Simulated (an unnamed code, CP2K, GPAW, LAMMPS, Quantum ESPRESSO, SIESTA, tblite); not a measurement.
## Quantum ESPRESSO runs on free surface of aqueous Ca2+ and SO4 2-, 6.5 mol of salt per kg of water at 360 K (189 atoms)

How near does Quantum ESPRESSO come to plane waves for free surface of aqueous Ca2+ and SO4 2-, 6.5 mol of salt per kg of water at 360 K (189 atoms)?

Program: Quantum ESPRESSO 7.5. Level of theory: the method is named at each step. Results are calculated unless marked as measured.

### 1. The structure

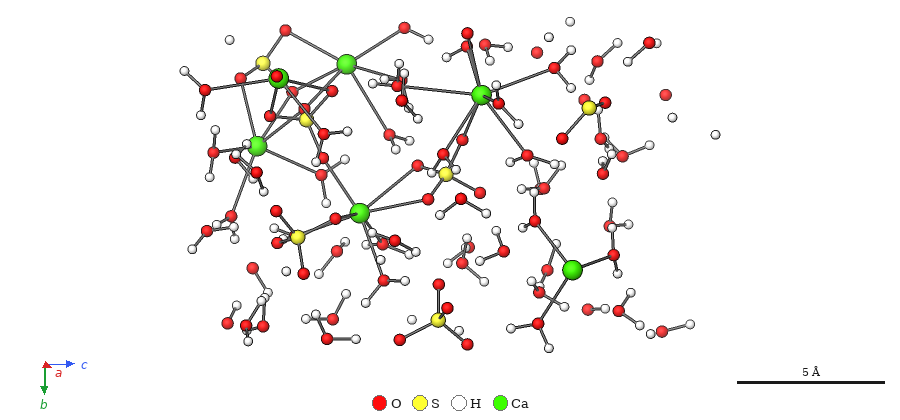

The cell as given, from the side, with the c axis across the page (oxygen red, sulfur yellow, hydrogen white, calcium green). Bonds to atoms that aren't drawn are left out. Some periodic images of atoms are drawn too.

The cell holds 189 atoms: 75 O, 6 S, 102 H and 6 Ca. Cell: a = 10.669 Å, b = 10.669 Å, c = 25.709 Å, α = 90.0°, β = 90.0°, γ = 90.0°. 51 H2O, 6 Ca2+, 6 SO4 2- placed at random, at 1.85 g/cm³, as a film with 12 Å of vacuum; overlaps pushed apart, then 10 ps at 400 K with divalent ions of Li, Roberts, Chakravorty and Merz (J. Chem. Theory Comput. 9, 2733 (2013)); MMFF94 bonds, angles, torsions, charges and radii (Halgren, J. Comput. Chem. 17, 490 (1996)) in harmonic and 12-6 forms; SPC/E water (Berendsen, Grigera and Straatsma, J. Phys. Chem. 91, 6269 (1987)); charges of ions scaled by 0.85. Snapshot after 20 ps at 360 K and fixed volume. Vacuum lies along c.

The yardstick, on the same geometry:

- method: Kohn-Sham DFT, PBE, PAW, plane waves (unnamed code); cutoff 420 eV, Γ point, fermi-dirac smearing of 0.05 eV; PAW set soft_2
- r.m.s. force component: 0.9682 eV/Å
- longest force: 6.991 eV/Å
- gap (highest filled to lowest empty level): 4.012 eV
- SCF cycles: 9
- time: 74 s on 4 threads of Arm Neoverse V1, shared host
- CPU time: 4.7 min

### 2. PBE, sssp-1.3.0-efficiency, 60/480 Ry

Method: Kohn-Sham DFT, PBE, SSSP efficiency 1.3.0 pseudopotentials, plane waves.

pw.in reads:

```
&control
  calculation = 'scf'
  pseudo_dir = './pseudo'
  outdir = './tmp'
  disk_io = 'none'
  tprnfor = .true.
/
&system
  ibrav = 0
  nat = 189
  ntyp = 4
  ecutwfc = 60
  ecutrho = 480
  nosym = .true.
  occupations = 'smearing'
  smearing = 'fd'
  degauss = 0.003675
/
&electrons
  conv_thr = 9.5e-07
  electron_maxstep = 100
  mixing_beta = 0.4
  mixing_mode = 'local-TF'
  diagonalization = 'david'
/
ATOMIC_SPECIES
O 15.999 O.upf
S 32.060 S.upf
H 1.008 H.upf
Ca 40.078 Ca.upf
CELL_PARAMETERS angstrom
10.66860 0.00000 0.00000
0.00000 10.66860 0.00000
0.00000 0.00000 25.70910
ATOMIC_POSITIONS crystal
O 0.79906 0.98003 0.43675
S 0.81117 0.91651 0.48782
O 0.77516 0.99744 0.52861
O 0.73518 0.80646 0.49216
O 0.93681 0.87090 0.49408
O 0.77744 0.76646 0.30890
S 0.70379 0.65387 0.30459
O 0.69182 0.59554 0.35568
O 0.58093 0.67866 0.28308
O 0.76386 0.56534 0.27286
O 0.86841 0.21778 0.70883
S 0.98474 0.22759 0.68190
O 0.01927 0.10545 0.65797
O 0.97980 0.32579 0.64597
O 0.08468 0.25453 0.71841
O 0.37764 0.44528 0.48082
S 0.48516 0.46727 0.51381
O 0.57712 0.54177 0.48534
O 0.43857 0.53044 0.56144
O 0.53939 0.35360 0.53312
O 0.89548 0.12443 0.26736
S 0.01706 0.13398 0.29060
O 0.11395 0.17641 0.25602
O 0.02250 0.22650 0.32982
O 0.05913 0.02641 0.31888
O 0.48367 0.27606 0.27790
S 0.43444 0.29182 0.32912
O 0.49541 0.19647 0.36051
O 0.46936 0.41319 0.34947
O 0.29989 0.26512 0.33281
O 0.09389 0.53956 0.65899
H 0.18668 0.52912 0.65562
H 0.05165 0.45749 0.65222
O 0.92547 0.20331 0.43341
H 0.88789 0.11832 0.43850
H 0.88321 0.26466 0.45701
O 0.50416 0.95086 0.26764
H 0.42278 0.96839 0.24977
H 0.51838 0.85828 0.26908
O 0.05988 0.72709 0.56450
H 0.15127 0.72348 0.55599
H 0.01583 0.78082 0.53839
O 0.08217 0.73603 0.38670
H 0.07036 0.80953 0.36306
H 0.99938 0.71072 0.40161
O 0.84943 0.65819 0.42784
H 0.78723 0.63568 0.40028
H 0.80484 0.69715 0.45799
O 0.28687 0.11920 0.72622
H 0.22029 0.18256 0.71860
H 0.25762 0.06202 0.75455
O 0.16451 0.07035 0.58141
H 0.24552 0.11710 0.58393
H 0.11600 0.08144 0.61437
O 0.65522 0.39887 0.22295
H 0.69422 0.46508 0.24522
[... 129 atom lines left out ...]
Ca 0.67196 0.14458 0.28062
Ca 0.48582 0.59020 0.39823
Ca 0.15832 0.13058 0.39630
Ca 0.68676 0.20125 0.55172
K_POINTS gamma
```

Launch:

```sh
OMP_NUM_THREADS=1 mpirun -np 4 pw.x -in pw.in > output.txt
```

Output:

```text
Program PWSCF
     gamma-point specific algorithms are used
     one sub-group per band group will be used
     scalapack distributed-memory algorithm (size of sub-group:  2*  2 procs)
     Parallelization info
     sticks:   dense  smooth     PW     G-vecs:    dense   smooth      PW
     Min        3885    1942    484               876755   310026   38722
     Max        3888    1943    486               876760   310041   38731
     Sum       15549    7769   1941              3507031  1240127  154907
     bravais-lattice index     =            0
     lattice parameter (alat)  =      20.1607  a.u.
     unit-cell volume          =   19746.8733 (a.u.)^3
     number of atoms/cell      =          189
     number of atomic types    =            4
     number of electrons       =       648.00
     number of Kohn-Sham states=          389
     kinetic-energy cutoff     =      60.0000  Ry
     charge density cutoff     =     480.0000  Ry
     scf convergence threshold =      9.5E-07
     mixing beta               =       0.4000
     number of iterations used =            8  local-TF  mixing
     Exchange-correlation= SLA  PW   PBE  PBE
                           (   1   4   3   4   0   0   0)
     crystal axes: (cart. coord. in units of alat)
               a(1) = (   1.000000   0.000000   0.000000 )
               a(2) = (   0.000000   1.000000   0.000000 )
               a(3) = (   0.000000   0.000000   2.409791 )
     reciprocal axes: (cart. coord. in units 2 pi/alat)
               b(1) = (  1.000000  0.000000  0.000000 )
               b(2) = (  0.000000  1.000000  0.000000 )
               b(3) = (  0.000000  0.000000  0.414974 )
     PseudoPot. # 1 for O :
     Pseudo is Projector augmented-wave + core cor, Zval =  6.0
     PseudoPot. # 2 for S :
     Pseudo is Ultrasoft + core correction, Zval =  6.0
     PseudoPot. # 3 for H :
     Pseudo is Ultrasoft, Zval =  1.0
     PseudoPot. # 4 for Ca:
     Pseudo is Ultrasoft + core correction, Zval = 10.0
     atomic species   valence    mass     pseudopotential
     O                 6.00    15.99900     O ( 1.00)
     S                 6.00    32.06000     S ( 1.00)
     H                 1.00     1.00800     H ( 1.00)
     Ca               10.00    40.07800     Ca( 1.00)
     No symmetry found
   Cartesian axes
     number of k points=     1  Fermi-Dirac smearing, width (Ry)=  0.0037
                       cart. coord. in units 2pi/alat
        k(    1) = (   0.0000000   0.0000000   0.0000000), wk =   2.0000000
     Dense  grid:  1753516 G-vectors     FFT dimensions: ( 144, 144, 360)
     Smooth grid:   620064 G-vectors     FFT dimensions: ( 100, 100, 240)
     Initial potential from superposition of free atoms
     starting charge     647.9660, renormalised to     648.0000
     negative rho (up, down):  9.340E-04 0.000E+00
     Starting wfcs are  486 randomized atomic wfcs
     Self-consistent Calculation
     iteration #  1     ecut=    60.00 Ry     beta= 0.40
     negative rho (up, down):  1.237E-06 0.000E+00
     total energy              =   -3843.03000885 Ry
     estimated scf accuracy    <      26.83906481 Ry
     iteration #  2     ecut=    60.00 Ry     beta= 0.40
     negative rho (up, down):  4.502E-08 0.000E+00
     total energy              =   -3841.85471954 Ry
     estimated scf accuracy    <       7.45444580 Ry
     iteration #  3     ecut=    60.00 Ry     beta= 0.40
     total energy              =   -3843.32396256 Ry
     estimated scf accuracy    <       0.78087452 Ry
     iteration #  4     ecut=    60.00 Ry     beta= 0.40
     total energy              =   -3843.33867539 Ry
     estimated scf accuracy    <       0.29870835 Ry
     iteration #  5     ecut=    60.00 Ry     beta= 0.40
     total energy              =   -3843.30103984 Ry
     estimated scf accuracy    <       0.16482793 Ry
     iteration #  6     ecut=    60.00 Ry     beta= 0.40
     negative rho (up, down):  1.402E-07 0.000E+00
     total energy              =   -3843.29343113 Ry
     estimated scf accuracy    <       0.10900171 Ry
[...]
negative rho (up, down):  1.700E-03 0.000E+00
[...]
negative rho (up, down):  9.611E-03 0.000E+00
[...]
c_bands:  1 eigenvalues not converged
[...]
total energy              =   -3843.28246952 Ry
[...]
iteration # 29     ecut=    60.00 Ry     beta= 0.40
[...]
total energy              =   -3843.28246796 Ry
     estimated scf accuracy    <       0.00000424 Ry
     iteration # 30     ecut=    60.00 Ry     beta= 0.40
     negative rho (up, down):  1.715E-03 0.000E+00
     total energy              =   -3843.28246798 Ry
     estimated scf accuracy    <       0.00000172 Ry
     iteration # 31     ecut=    60.00 Ry     beta= 0.40
     negative rho (up, down):  1.768E-03 0.000E+00
     End of self-consistent calculation
          k = 0.0000 0.0000 0.0000 ( 77454 PWs)   bands (ev):
   -40.8931 -40.8632 -40.7895 -40.7126 -40.5393 -39.9574 -26.6473 -26.3264
   -26.3140 -25.9716 -25.7157 -25.5765 -22.5103 -22.2775 -22.2169 -22.1836
   -22.1734 -22.1371 -22.1272 -22.1100 -22.0506 -22.0379 -22.0247 -21.9730
   -21.9608 -21.9496 -21.9341 -21.9014 -21.8861 -21.8401 -21.8255 -21.8009
   -21.7663 -21.7639 -21.6924 -21.6611 -21.6234 -21.6142 -21.5702 -21.5500
   -21.4918 -21.4643 -21.4495 -21.4198 -21.3969 -21.3823 -21.3648 -21.3523
[...]
4.8866   4.9168   4.9588   5.0135   5.0382   5.0665   5.0681   5.0947
     5.1345   5.1502   5.1759   5.2199   5.2238   5.2458   5.2655   5.3004
     5.3426   5.3785   5.3934   5.4240   5.4414   5.4809   5.5145   5.5571
     5.5736   5.6095   5.6437   5.6925   5.7434
     the Fermi energy is     0.2889 ev
!    total energy              =   -3843.28246769 Ry
     estimated scf accuracy    <       0.00000074 Ry
     smearing contrib. (-TS)   =      -0.00000000 Ry
     internal energy E=F+TS    =   -3843.28246769 Ry
     The total energy is F=E-TS. E is the sum of the following terms:
     one-electron contribution =  -18460.71771323 Ry
     hartree contribution      =    9429.05051128 Ry
     xc contribution           =    -757.93717707 Ry
     ewald contribution        =    6659.23556143 Ry
     one-center paw contrib.   =    -712.91365011 Ry
     convergence has been achieved in  31 iterations
     negative rho (up, down):  1.768E-03 0.000E+00
     Forces acting on atoms (cartesian axes, Ry/au):
     atom    1 type  1   force =     0.00767473   -0.00696818   -0.00915983
     atom    2 type  2   force =     0.05019435    0.00221047   -0.07628919
     atom    3 type  1   force =    -0.04440018    0.13929523    0.12433042
     atom    4 type  1   force =    -0.11855610   -0.13675152    0.01040888
     atom    5 type  1   force =     0.10192181   -0.03794038    0.01444560
     atom    6 type  1   force =     0.07109136    0.06605362   -0.01036146
[...]
atom  187 type  4   force =    -0.01725043    0.01461707    0.01189467
     atom  188 type  4   force =    -0.01102296    0.00843350    0.02353466
     atom  189 type  4   force =     0.01616786    0.01045068   -0.00490735
     Total force =     0.903663     Total SCF correction =     0.002422
     Message from routine punch:
     Nothing written, as per user request (disk_io='none')
```

Banners, paths, timers and routine set-up lines are dropped from the logs unmarked, and long logs keep their key lines alone; longer cuts are marked.

Numbers from this run, and their distance from the reference:

| Quantity | Value |
| --- | --- |
| r.m.s. force component | 0.9757 eV/Å |
| r.m.s. difference of force components | 19.92 meV/Å |
| longest difference of force vectors | 99.11 meV/Å |
| force difference over r.m.s. force | 2.058 % |
| slope of forces against the reference's | 1.008 |
| correlation of force components | 0.9998 |
| gap (highest filled to lowest empty level) | 4.004 eV |
| gap difference | -0.0078 eV |

Length of the force difference by element (eV/Å):

```
element  atoms    mean    most
     Ca      6  0.0061  0.0095
      H    102   0.027   0.042
      O     75   0.029   0.099
      S      6   0.028   0.042
```

Levels nearest the highest filled one (eV from it): -0.68, -0.65, -0.61, -0.61, -0.56, -0.51, -0.43, -0.40, -0.28, -0.23, -0.21, 0.00, 4.00, 4.11, 4.66, 5.00, 5.14, 5.21, 5.37, 5.56, 5.62, 5.71, 5.74, 5.85.

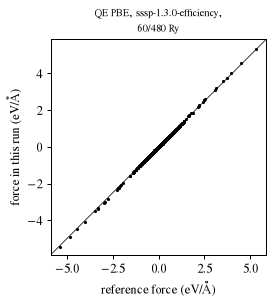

Force components against those of the reference; the line marks equality.

The surroundings of S27, one of the 6 S atoms, nearest first, numbered as they follow in the input and with coordinates relative to it.

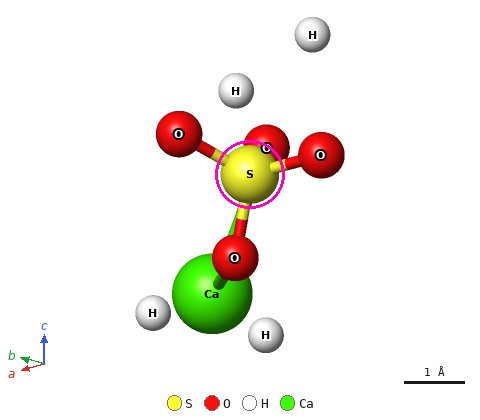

The atoms of the table, within 3.2 Å (arrows a, b, c point along x, y, z); some may hide others; the central atom is ringed.

```
 atom      x      y      z  distance (Å)  bonds     Fx     Fy  Fz (eV/Å)
  S27   0.00   0.00   0.00          0.00      4  -0.30  -1.04       3.73
  O26   0.53  -0.17  -1.32          1.43      2   0.99  -0.45      -4.92
  O29   0.37   1.29   0.52          1.45      2  -0.17   2.55       0.50
  O28   0.65  -1.02   0.81          1.45      2   1.26  -2.27       1.41
  O30  -1.44  -0.28   0.09          1.47      3  -2.23   0.61      -0.62
  H57   1.59   0.73  -2.24          2.84      1   0.48   0.87       0.06
 H119   1.70  -1.33   2.09          3.00      1   0.77   0.24       0.39
  H77  -0.10  -1.37   2.70          3.03      1  -0.57   0.55       0.51
  H83  -0.78   0.38  -3.05          3.17      1  -0.42   1.27       0.15
Ca186   2.53  -1.57  -1.25          3.23      9   0.19  -0.81       0.49
```

Forces lie 2.1 % from the reference's.

### 3. Another try, on a changed input

pw.in: that of step 2 with these lines changed.

```diff
@@ -12,3 +12,3 @@
   ecutwfc = 60
-  ecutrho = 480
+  ecutrho = 30
   nosym = .true.
@@ -20,3 +20,3 @@
   conv_thr = 9.5e-07
-  electron_maxstep = 100
+  electron_maxstep = 50
   mixing_beta = 0.4
```

Output:

```text
Program PWSCF
 %%%%%%%%%%%%%%%%%%%%%%%%%%%%%%%%%%%%%%%%%%%%%%%%%%%%%%%%%%%%%%%%%%%%%%%%%%%%%%
     Error in routine set_cutoff (1):
     ecutrho <= ecutwfc?!?
 %%%%%%%%%%%%%%%%%%%%%%%%%%%%%%%%%%%%%%%%%%%%%%%%%%%%%%%%%%%%%%%%%%%%%%%%%%%%%%
```

The program stopped at the start. The fault in the input: a density cutoff under four times the waves' (density cutoff 30 Ry).

### 4. Outcome

* force difference from the reference: QE PBE, sssp-1.3.0-efficiency, 60/480 Ry, 2.1 %

**Reading.** PBE on plane waves or a grid with other potentials, cutoffs or grids differs from the reference by 2.1 % (QE PBE, sssp-1.3.0-efficiency, 60/480 Ry) of the r.m.s. force; this holds the reference's own error, so differences of a few per cent don't tell which side is nearer the exact PBE result (QE's 60 Ry are 816 eV, against the reference's 420 eV). PBE gaps agree with the reference's 4.01 eV within 0.008 eV. With short bonds to hydrogen, sets of potentials differ among themselves by several per cent in forces even at converged cutoffs, so the reference isn't exact here either. The network of contacts between molecules at the start is that of the classical potential that made the cell, and needn't be the one that DFT or experiment would give. The concentration wasn't checked against solubility and may exceed it. The reference's PBE has no dispersion term, which matters for the binding between molecules or layers. The electronic-structure runs sample only Γ, in a cell whose shortest periodic width is 11 Å.

[Also dropped from logs without a mark: logging warnings of Python, and SIESTA's first energy breakdown and zero terms.]

[Logs are printed without paths, hosts, clocks, repeated set-up lines and the standing remarks that a program may print on its own settings, such as how far it seeks lower states.]

[Hosts, paths, dates, database ids (printed as entryN), source tags and the programs' standing remarks are cut or masked in the printed files.]

[The MMFF94 radii named for the starting cell were scaled by 0.96; in molecules described by MMFF94, hydrogen bound to N, O or S took a small fixed 12-6 site in their place.]
